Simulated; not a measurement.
# Cu interstitial in CaO: how the atoms around it move

A Cu interstitial in CaO, a crystal with space group Fm3̄m: charge state +2, in a supercell of 55 atoms whose total spin moment was set to 1 μB. The atoms were relaxed with r²SCAN.

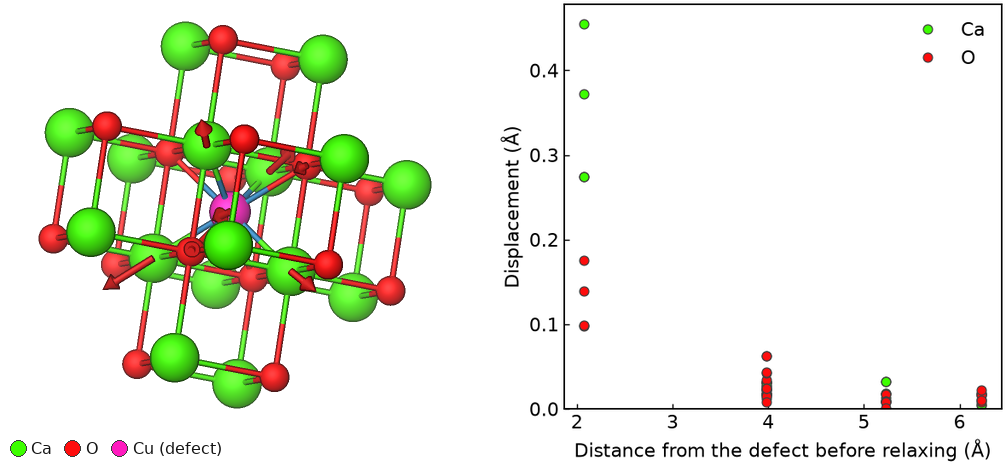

Left: the surroundings of the defect before relaxing, with arrows 3 times as long as the displacements. Right: how far each other atom moves.

The nearest neighbours of the Cu atom are four O and four Ca. Some of them move toward it and others away: O from 2.08 Å to 1.89–2.14 Å; Ca from 2.08 Å to 2.35–2.48 Å. Cu itself leaves the site's centre by 0.22 Å. The largest displacement of another atom is 0.45 Å; beyond 5.1 Å, half the shortest distance between a defect and its periodic image, no atom moves by more than 0.04 Å.

Cost of the run (relaxation of atoms, r2SCAN, spin-polarised, Ca27CuO27, 55 atoms, charge +2, k-mesh 1×1×1, cutoff 500 eV): 16 min of wall time on 4 threads of Intel Xeon Platinum 8259CL at 2.50GHz (Skylake/Cascade Lake), shared host.
